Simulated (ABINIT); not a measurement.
# Band structure of LiCl

LiCl, hexagonal, space group P6₃mc (No. 186); a = 3.925 Å and c = 6.357 Å. These bands were calculated in ABINIT with the LDA functional (a plane-wave cutoff of 898 eV). Dots are the computed points. Zero is the top of the valence band.

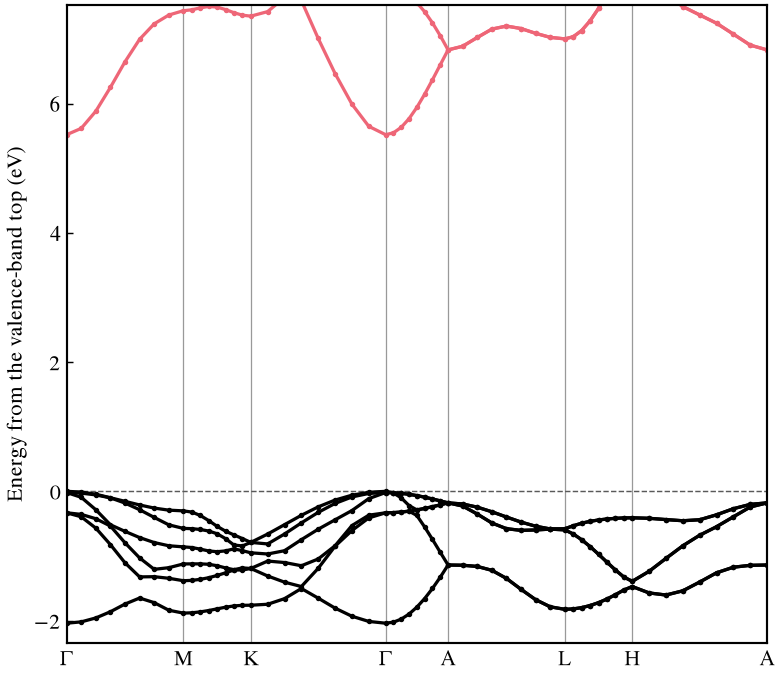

Both band edges lie at Γ on this path. The gap is 5.52 eV and direct on this path, to within 0.01 eV. The uppermost set of filled bands, six in number, spans 2.0 eV on these lines. Gaps from LDA tend to fall short of measured ones, often by a third or more. This is not the usual form of LiCl, which has the space group Fm3̄m.

Measured cost of this study's runs, whether or not they are used above (ABINIT, LDA, LiCl, 4 atoms, cutoff 33 Ha), all on 4 MPI ranks of Arm Neoverse V1, shared host:

| run | k-mesh | wall time |
| --- | --- | --- |
| SCF | 6×6×4 | 18 s |
| bands | – | 32 s |

Each time is that of one step. Some steps read the files of earlier runs, which need not all be listed here.
